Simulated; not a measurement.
# Cl2FH2NSn: a spread of methods and bases, part 2 of 2

Gaussian basis; the settings change from run to run. The steps go on from the part before.

## (7) wB97X/ANO-RCC-VTZP

Set apart from the defaults: finite nuclei, relativity set to scalar, the search for lower states set to light.

in.yaml reads:

```yaml
crystal:
  periodic: [false, false, false]
  atoms:
    - {symbol: N, position_ang: [-0.342702, 0.620896, 1.162296]}
    - {symbol: Sn, position_ang: [0.288305, -0.404703, -0.420699]}
    - {symbol: F, position_ang: [1.573711, -1.684235, 0.134362]}
    - {symbol: Cl, position_ang: [-1.387498, -1.636130, -1.390763]}
    - {symbol: Cl, position_ang: [1.392041, 0.910829, -1.943233]}
    - {symbol: H, position_ang: [-1.338324, 0.517757, 1.316624]}
    - {symbol: H, position_ang: [-0.124333, 1.607586, 1.095713]}
basis:
  gaussian: {orbitals: ANO-RCC-VTZP, nuclear_model: gaussian}
hamiltonian: {xc: {name: wB97X}, pseudopotentials: {relativity: scalar}}
scf: {lower_state_search: light}
output: {forces: true}
```

Command:

```bash
> dft run in.yaml --threads 4 --pin off --events-out ev --progress --plain --max-ram 10444MiB
```

Standard output (excerpt; [...] marks lines left out):

```text
Functional definition: wB97X
  name "wB97X"
  cite "Chai & Head-Gordon, J. Chem. Phys. 128, 084106 (2008) doi:10.1063/1.2834918"
  cite "Becke, J. Chem. Phys. 107, 8554 (1997) doi:10.1063/1.475007"
[...]
  # The coefficients of nought are those of the uniform gas.
[...]
      + exact_x_lr(omega)
[...]
      + integral(e_c_pw_opposite_spin*poly(b97_u_opposite, 1, cos1, cos2, cos3, cos4))
1976 factors; their error is unknown
342 factors; integrals over basis functions are off by at most 1.1e-5 eV
[...]
mean field -197444.46283749 eV, -7255.9501766139 hartree, gradient 1.7e-5 eV, S^2 0.000000; 0 other end points of the search recorded, 0 dependent functions left out
[...]
reference -197444.46276770 eV, -7255.9501740494 hartree; 51, 51 occupied and 173, 173 virtual orbitals, 1976 factors
Total energy: -197444.46276770 eV, -7255.9501740494 hartree
Relativity: scalar
Atom 0 at    -0.342702     0.620896     1.162296 Å, force    -0.081904     0.064770    -0.132217 eV/Å
Atom 1 at     0.288305    -0.404703    -0.420699 Å, force    -0.066071     0.063906    -0.030890 eV/Å
Atom 2 at     1.573711    -1.684235     0.134362 Å, force     0.067203    -0.066497     0.029084 eV/Å
Atom 3 at    -1.387498    -1.636130    -1.390763 Å, force     0.035157     0.028068     0.013885 eV/Å
Atom 4 at     1.392041     0.910829    -1.943233 Å, force    -0.026760    -0.028794     0.026877 eV/Å
Atom 5 at    -1.338324     0.517757     1.316624 Å, force     0.096511     0.023245     0.035724 eV/Å
Atom 6 at    -0.124333     1.607586     1.095713 Å, force    -0.024135    -0.084698     0.057538 eV/Å
Dipole moment:    -0.435450     0.515764     0.169611 e Å
```

It took 31 s on 4 threads of Arm Neoverse V1, shared host; peak memory 1.4 GiB.

Largest force 0.168 eV/Å, dipole 3.34 D.

## (8) B2PLYP/def2-TZVPP

This run has atoms shaken by 0.08 Å, relativity set to scalar.

in.yaml reads:

```yaml
crystal:
  periodic: [false, false, false]
  atoms:
    - {symbol: N, position_ang: [-0.312860, 0.501610, 1.089687]}
    - {symbol: Sn, position_ang: [0.266769, -0.358897, -0.370497]}
    - {symbol: F, position_ang: [1.501643, -1.675866, 0.199146]}
    - {symbol: Cl, position_ang: [-1.369135, -1.562156, -1.390406]}
    - {symbol: Cl, position_ang: [1.460778, 0.998531, -1.928133]}
    - {symbol: H, position_ang: [-1.324571, 0.505705, 1.209517]}
    - {symbol: H, position_ang: [-0.049334, 1.716014, 1.129461]}
basis:
  gaussian: {orbitals: def2-TZVPP}
hamiltonian: {xc: {name: B2PLYP}, pseudopotentials: {relativity: scalar}}
```

The command is unchanged.

Standard output (excerpt; [...] marks lines left out):

```text
Functional definition: B2PLYP
  name "B2PLYP"
  cite "Grimme, J. Chem. Phys. 124, 034108 (2006) doi:10.1063/1.2148954"
  cite "Becke, Phys. Rev. A 38, 3098 (1988) doi:10.1103/PhysRevA.38.3098"
  cite "Lee, Yang & Parr, Phys. Rev. B 37, 785 (1988) doi:10.1103/PhysRevB.37.785"
[...]
1519 factors; integrals over basis functions are off by at most 1.1e-3 eV
[...]
mean field -35166.88019318 eV, -1292.3590101319 hartree, gradient 2.7e-6 eV, S^2 0.000000; 0 other end points of the search recorded, 0 dependent functions left out
16 core orbitals not correlated: weight in the atoms' cores, before any rotation towards them, 1.000 or more for the frozen orbitals, at most 0.000 for the correlated occupied ones
reference -35166.88037083 eV, -1292.3590166604 hartree; 21, 21 occupied and 187, 187 virtual orbitals, 1519 factors
second order -38.14482639 eV of doubles, -0.00000000 eV of singles
Total energy: -35177.17947396 eV, -1292.7375017193 hartree
Relativity: scalar
```

Wall time 6.5 s (4 threads of Arm Neoverse V1, shared host); peak memory 0.6 GiB.

## (9) wB97X/def2-TZVPD

Options: charge +1, multiplicity 2.

in.yaml reads:

```yaml
crystal:
  periodic: [false, false, false]
  atoms:
    - {symbol: N, position_ang: [-0.342702, 0.620896, 1.162296]}
    - {symbol: Sn, position_ang: [0.288305, -0.404703, -0.420699]}
    - {symbol: F, position_ang: [1.573711, -1.684235, 0.134362]}
    - {symbol: Cl, position_ang: [-1.387498, -1.636130, -1.390763]}
    - {symbol: Cl, position_ang: [1.392041, 0.910829, -1.943233]}
    - {symbol: H, position_ang: [-1.338324, 0.517757, 1.316624]}
    - {symbol: H, position_ang: [-0.124333, 1.607586, 1.095713]}
basis:
  gaussian: {orbitals: def2-TZVPD}
total_charge: 1
magnetization: {spin_polarized: true, initial_magnetization: 1}
hamiltonian: {xc: {name: wB97X}}
```

Same command.

Standard output (excerpt; [...] marks lines left out):

```text
Functional definition: wB97X
  name "wB97X"
  cite "Chai & Head-Gordon, J. Chem. Phys. 128, 084106 (2008) doi:10.1063/1.2834918"
  cite "Becke, J. Chem. Phys. 107, 8554 (1997) doi:10.1063/1.475007"
[...]
  # The coefficients of nought are those of the uniform gas.
[...]
      + exact_x_lr(omega)
[...]
      + integral(e_c_pw_opposite_spin*poly(b97_u_opposite, 1, cos1, cos2, cos3, cos4))
1505 factors; their error is unknown
386 factors; integrals over basis functions are off by at most 4.0e-5 eV
[...]
mean field -35111.88402475 eV, -1290.3379382197 hartree, gradient 2.5e-5 eV, S^2 0.756347; 0 other end points of the search recorded, 0 dependent functions left out
reference -35111.88396516 eV, -1290.3379360300 hartree; 37, 36 occupied and 206, 207 virtual orbitals, 1505 factors
Total energy: -35111.88396516 eV, -1290.3379360300 hartree
```

It took 30 s on 4 threads of Arm Neoverse V1, shared host; peak memory 1.3 GiB.

⟨S²⟩ 0.756.

## (10) B3LYP/ANO-RCC-VTZP

This run has charge -1, multiplicity 2, atoms shaken by 0.15 Å, D3(BJ) dispersion, high accuracy.

in.yaml reads:

```yaml
crystal:
  periodic: [false, false, false]
  atoms:
    - {symbol: N, position_ang: [-0.769313, 0.539308, 0.992216]}
    - {symbol: Sn, position_ang: [0.564968, -0.288061, -0.404208]}
    - {symbol: F, position_ang: [1.530211, -1.872295, 0.267456]}
    - {symbol: Cl, position_ang: [-1.538585, -1.555211, -1.360104]}
    - {symbol: Cl, position_ang: [1.260974, 0.943420, -1.894227]}
    - {symbol: H, position_ang: [-1.488703, 0.402737, 1.275177]}
    - {symbol: H, position_ang: [-0.456656, 1.683344, 1.290036]}
basis:
  gaussian: {orbitals: ANO-RCC-VTZP}
total_charge: -1
magnetization: {spin_polarized: true, initial_magnetization: 1}
hamiltonian: {xc: {name: B3LYP}, dispersion: d3bj}
accuracy: high
output: {forces: true}
```

Launched as before.

Standard output (excerpt; [...] marks lines left out):

```text
Functional definition: B3LYP
  name "B3LYP"
  cite "Stephens, Devlin, Chabalowski & Frisch, J. Phys. Chem. 98, 11623 (1994) doi:10.1021/j100096a001"
  cite "Becke, Phys. Rev. A 38, 3098 (1988) doi:10.1103/PhysRevA.38.3098"
  cite "Lee, Yang & Parr, Phys. Rev. B 37, 785 (1988) doi:10.1103/PhysRevB.37.785"
  cite "Vosko, Wilk & Nusair, Can. J. Phys. 58, 1200 (1980) doi:10.1139/p80-159"
[...]
4103 factors; integrals over basis functions are off by at most 4.9e-9 eV
[...]
mean field -197443.70893034 eV, -7255.9224710373 hartree, gradient 3.8e-8 eV, S^2 0.751864; 0 other end points of the search recorded, 0 dependent functions left out
[...]
reference -197443.70896762 eV, -7255.9224724072 hartree; 52, 51 occupied and 172, 173 virtual orbitals, 4103 factors
Total energy: -197444.06237880 eV, -7255.9354600287 hartree
Relativity: scalar
Atom 0 at    -0.769313     0.539308     0.992216 Å, force    21.803678     9.059401    -6.469491 eV/Å
Atom 1 at     0.564968    -0.288061    -0.404208 Å, force    -4.657292    -4.911850     6.579661 eV/Å
Atom 2 at     1.530211    -1.872295     0.267456 Å, force     0.722838    -1.165013     0.315348 eV/Å
Atom 3 at    -1.538585    -1.555211    -1.360104 Å, force     0.568678     0.172888    -0.059930 eV/Å
Atom 4 at     1.260974     0.943420    -1.894227 Å, force     2.943412     5.499225    -6.765926 eV/Å
Atom 5 at    -1.488703     0.402737     1.275177 Å, force   -20.152710    -4.226421     7.496822 eV/Å
Atom 6 at    -0.456656     1.683344     1.290036 Å, force    -1.228603    -4.428230    -1.096484 eV/Å
Dipole moment:     0.385507     0.728997    -0.042320 e Å
```

Wall time 5 min (4 threads of Arm Neoverse V1, shared host); peak memory 2.5 GiB.

Largest force 24.481 eV/Å, ⟨S²⟩ 0.752.

## (11) All runs side by side

```csv
level,charge,multiplicity,geometry,functions,energy (eV),time
B97M-V/def2-SVPD,0,1,shaken,145,-35101.150,13 s
revPBE0/def2-SVP,0,3,shaken,100,-35098.733,6.5 s
revPBE/def2-TZVPD,0,3,relaxed,243,-35184.990,49 s
B2GP-PLYP/def2-SVP,0,1,relaxed,100,-35083.534,7.5 s
SPW92/def2-mTZVPP,0,1,shaken,148,-35002.456,5.5 s
wB97X/ANO-RCC-VTZP,0,1,relaxed,224,-197444.463,31 s
B2PLYP/def2-TZVPP,0,1,shaken,224,-35177.179,6.5 s
wB97X/def2-TZVPD,1,2,relaxed,243,-35111.884,30 s
B3LYP/ANO-RCC-VTZP,-1,2,shaken,224,-197444.062,5 min
```

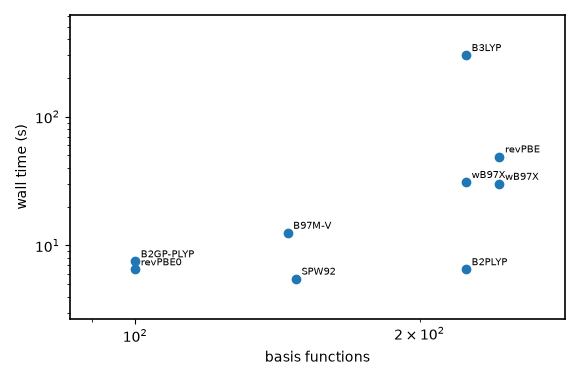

Wall time against the number of basis functions (shared host).

## (12) Results

This closing draws on all 2 parts.

```
                                         quantity                      value
                                             runs                          9
                                         quickest   SPW92/def2-mTZVPP, 5.5 s
                                          slowest  B3LYP/ANO-RCC-VTZP, 5 min
spread of total energies, same state and geometry                162360.9 eV
                  dipole, same state and geometry             3.34 to 3.47 D
```

**Reading.** B3LYP/ANO-RCC-VTZP took 54 times as long as SPW92/def2-mTZVPP. The jobs differ in tasks and options as well as level. The totals spread over 162361 eV; they can't be compared across methods or bases. Some of these runs are scalar-relativistic and others not, which shifts the totals of all-electron atoms past neon by eV; core potentials, where a basis has them, take the core out of the total altogether. At the PBE0-D4/def2-TZVP geometry and in the same state, runs without warnings or point charges leave forces up to 0.74 eV/Å (B2GP-PLYP/def2-SVP), against 1.3 eV/Å where the atoms were moved.
